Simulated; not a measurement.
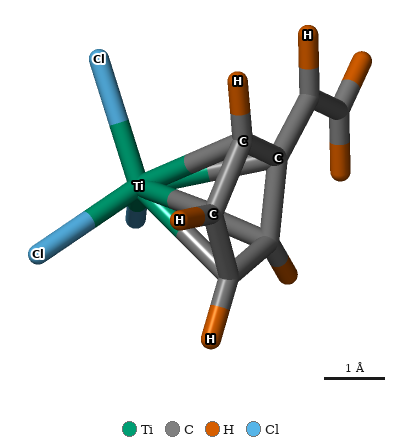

The structure (stick view, seen at a tilt). Sticks mark near contacts. Bond lengths as drawn: Cl–Ti 2.22 Å, C–C 1.35 to 1.46 Å, C–H 1.10 Å and C–Ti 2.36 to 2.37 Å.

**Single-point calculation, with input and output: C$_{7}$H$_{7}$Cl$_{3}$Ti**

- system: C$_{7}$H$_{7}$Cl$_{3}$Ti (Ti(C5H4vinyl)Cl3)
- method: RKS PBE0-D4/def2-TZVP

The geometry comes from this level: PBE-D4/def2-SVP.

Input
```yaml
crystal:
  periodic: [false, false, false]
  atoms:
    - {symbol: Ti, position_ang: [-0.254792, 0.752810, -1.393275]}
    - {symbol: C, position_ang: [0.337942, -0.254653, 0.667477]}
    - {symbol: C, position_ang: [1.127422, -1.483082, 0.607036]}
    - {symbol: C, position_ang: [0.629908, -2.737087, 0.546606]}
    - {symbol: C, position_ang: [0.883649, 1.074556, 0.658802]}
    - {symbol: C, position_ang: [-0.186497, 2.005430, 0.617185]}
    - {symbol: C, position_ang: [-1.410408, 1.266990, 0.608668]}
    - {symbol: C, position_ang: [-1.092600, -0.116030, 0.640176]}
    - {symbol: H, position_ang: [2.220766, -1.335225, 0.602813]}
    - {symbol: H, position_ang: [1.300088, -3.608184, 0.501760]}
    - {symbol: H, position_ang: [-0.452995, -2.939298, 0.521602]}
    - {symbol: H, position_ang: [1.952532, 1.316072, 0.635303]}
    - {symbol: H, position_ang: [-0.095009, 3.095770, 0.549752]}
    - {symbol: H, position_ang: [-2.416809, 1.695498, 0.531216]}
    - {symbol: H, position_ang: [-1.816254, -0.937355, 0.607076]}
    - {symbol: Cl, position_ang: [1.786272, 0.693492, -2.265689]}
    - {symbol: Cl, position_ang: [-1.221152, 2.505490, -2.348019]}
    - {symbol: Cl, position_ang: [-1.292043, -0.995192, -2.288487]}
basis:
  gaussian: {orbitals: def2-TZVP, initial_orbitals: start.molden}
hamiltonian: {xc: pbe0, dispersion: d4}
scf: {omitted_lower_state_checks: [starts]}
output: {orbitals: {seedname: orbitals}}
```

Launched with:
```bash
dft run in.yaml --threads 4 --pin off --events-out ev --progress --plain --max-ram 6963MiB
```

Log
```
Functional definition: PBE0
  name "PBE0"
  cite "Adamo & Barone, J. Chem. Phys. 110, 6158 (1999) doi:10.1063/1.478522"
  cite "Perdew, Burke & Ernzerhof, Phys. Rev. Lett. 77, 3865 (1996) doi:10.1103/PhysRevLett.77.3865"
  parent pbe
  parameter a = 0.25
  parameter kappa = 0.804
  parameter beta = 0.06672455060314922
  exchange = (1 - a)*pbe_x(kappa = kappa, mu = beta*pi^2/3) + a*exact_x
  correlation = pbe_c(beta = beta)
these checks for a lower state are left out or cut short: starts
2838 factors; their error is unknown
mean field evaluation 1: about -68032.3648 eV, gradient 2.1e2 eV
mean field evaluation 2: about -68038.7065 eV, gradient 7.5e0 eV
mean field evaluation 4: about -68039.1246 eV, gradient 7.2e-1 eV
mean field evaluation 8: about -68039.1260 eV, gradient 1.6e-5 eV
mean field -68039.12595591 eV, -2500.3917603036 hartree, gradient 1.6e-5 eV, S^2 0.000000; 0 other end points of the search recorded, 0 dependent functions left out
reference -68039.12599773 eV, -2500.3917618405 hartree; 61, 61 occupied and 354, 354 virtual orbitals, 2838 factors
Total energy: -68039.76464252 eV, -2500.4152316038 hartree
Checks for a lower state left out: starts
```

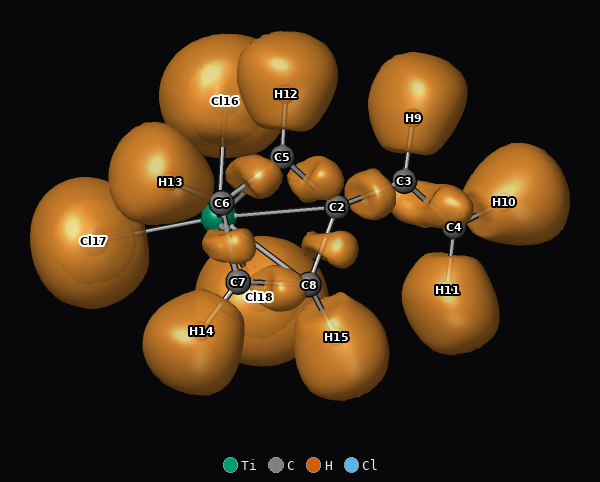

Isosurface of the ELF at 0.8 (orange), seen at a tilt. Core shells and regions of very low density are left out. Profiles from the grid: C–C (1.35 Å): the ELF peaks at about 0.95 between the atoms; a double or triple bond. Ti–Cl (2.22 Å): the ELF peaks at about 0.85 in the valence shell of Cl, 0.8 Å from its nucleus, and is about 0.45 at the midpoint.

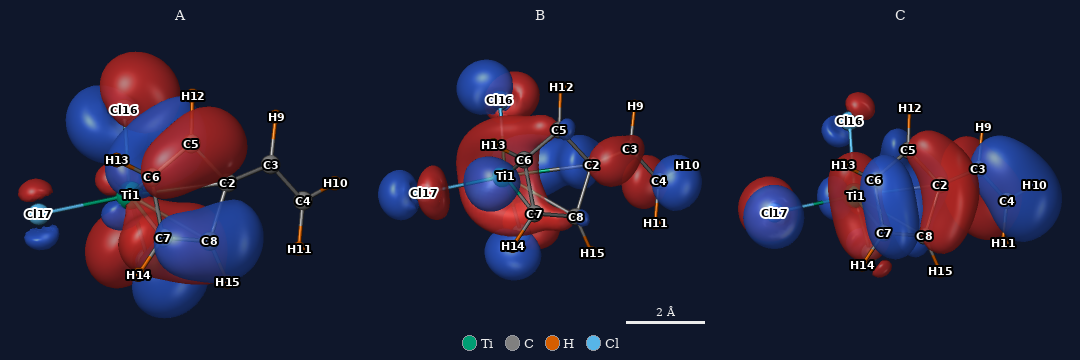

Three frontier orbitals at ±0.08 Å⁻³ᐟ² (red and blue are the two phases). A is the HOMO−1 (−7.81 eV). Its weight (Hirshfeld) is mainly on Cl18 (20 %), Cl16 (20 %), C5 (15 %), C8 (15 %) and Ti1 (10 %). C is the HOMO (−7.19 eV). It lies mainly on C4 (20 %), C3 (15 %), C2 (10 %), Ti1 (10 %) and Cl17 (10 %). B is the LUMO (−2.92 eV). Its weight (Hirshfeld) is mainly on Ti1 (60 %) and Cl16 (10 %). The HOMO–LUMO gap is 4.27 eV between the orbital energies.

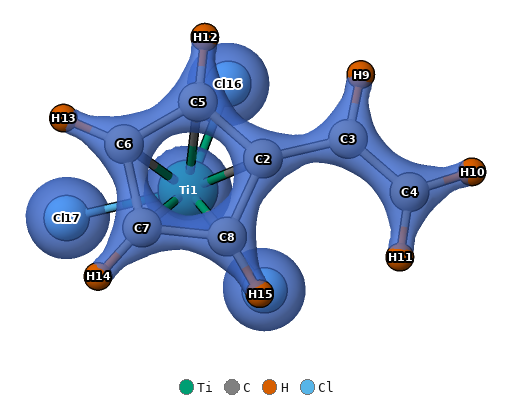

Isosurface of the total electron density at 1.5 e/Å³ (blue), seen face on. At this value the surface falls into five separate pieces. It is pinched off along the Ti–Cl (2.22 Å) and C–Ti (2.36 Å) contacts. On the grid the lowest density along these lines, outside the cores, is 2.3 e/Å³ (C–C, 1.35 Å), 0.65 e/Å³ (Ti–Cl, 2.22 Å), 0.35 e/Å³ (C–Ti, 2.36 Å) and 1.9 e/Å³ (C–H, 1.10 Å).

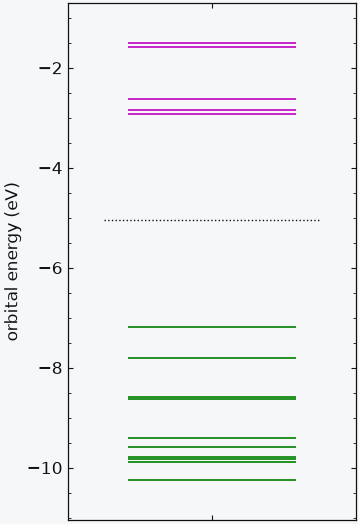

Orbital energies near the frontier; the dotted line parts filled from empty levels, and levels within 0.02 eV of each other stand side by side. Highest filled −7.19 eV, lowest empty −2.92 eV, 4.27 eV apart.

Key numbers

```csv
quantity,value
outcome,converged
total energy,−68039.7646 eV
mean-field energy,−68039.1260 eV
dispersion energy,−0.6386 eV
SCF solution under orbital rotations,stable
HOMO,−7.19 eV
LUMO,−2.92 eV
hardware,"4 threads of Arm Neoverse V1, 23 GiB of memory available, shared host"
wall time,32 s (CPU time 2.1 min)
peak memory,2.5 GiB
```
